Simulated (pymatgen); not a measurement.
# ZnAu₃ seen with X-rays and with neutrons

ZnAu₃ in the orthorhombic space group Cmce, with a = 16.650 Å, b = 5.585 Å and c = 5.594 Å. Both patterns were computed from this one structure by kinematic theory, for Cu Kα radiation (1.5418 Å) and neutrons of 1.5402 Å (nuclear scattering alone). The axis Q = 4π sin θ/λ doesn’t depend on the wavelength, so lines of the same planes stand at the same place.

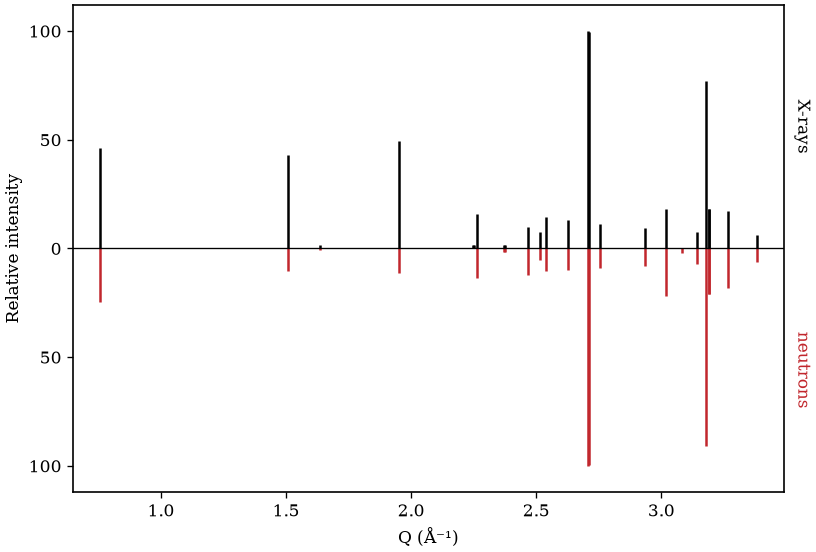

(402), at d = 2.322 Å, is the strongest line with both in the range shown. (311) goes from 50 % with X-rays to 11 % with neutrons. X-rays scatter from electrons, so Au with 79 of them outweighs Zn with 30, and the atoms' scattering falls off towards high Q. Neutrons scatter from nuclei, without such a fall-off, and with scattering lengths that have nothing to do with the number of electrons: 7.6 fm for Au and 5.7 fm for Zn. The X-ray pattern was computed with B factors of 0.2 to 0.3 Å², the neutron pattern with the atoms at rest. Both patterns are scaled to their strongest line in the range shown; lines under about 0.5 % are missing.

Run times and hardware (pymatgen, ZnAu3), all on 1 thread of Arm Neoverse V2, shared host:

| run | wall time |
| --- | --- |
| X-ray powder pattern | 1.4 s |
| neutron powder pattern | 1.3 s |
